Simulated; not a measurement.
# Band structure of HfSeS

A single layer of HfSeS with an oblique cell, 3.0 Å from its lowest to its highest nuclei, with a = 3.711 Å and b = 6.428 Å in the plane at 150.0°. The plot shows bands computed with PBE (a plane-wave cutoff of 420 eV and 12 × 12 × 1 k-points). Zero is the top of the valence band.

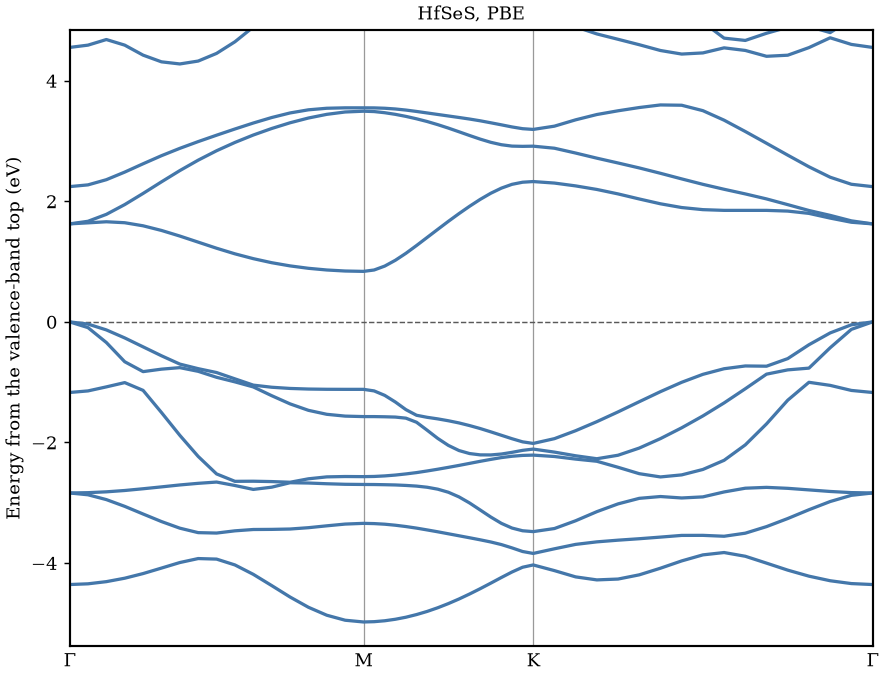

On the lines shown, the highest filled state is at Γ, the lowest empty one at M. That makes an indirect gap of 0.84 eV. Vertical transitions start at 1.63 eV, at Γ. The top valence bands (6 of them) reach down to −5.0 eV. Spin–orbit coupling is left out.

| point | highest filled (eV) | lowest empty (eV) | difference (eV) |
| --- | --- | --- | --- |
| Γ | 0.00 | 1.63 | 1.63 |
| M | −1.12 | 0.84 | 1.96 |
| K | −2.02 | 2.33 | 4.34 |

Run time: 10 s on 4 threads of Arm Neoverse V2, shared host (SCF and bands, PBE, HfSeS, 3 atoms, k-mesh 12×12×1, cutoff 420 eV).
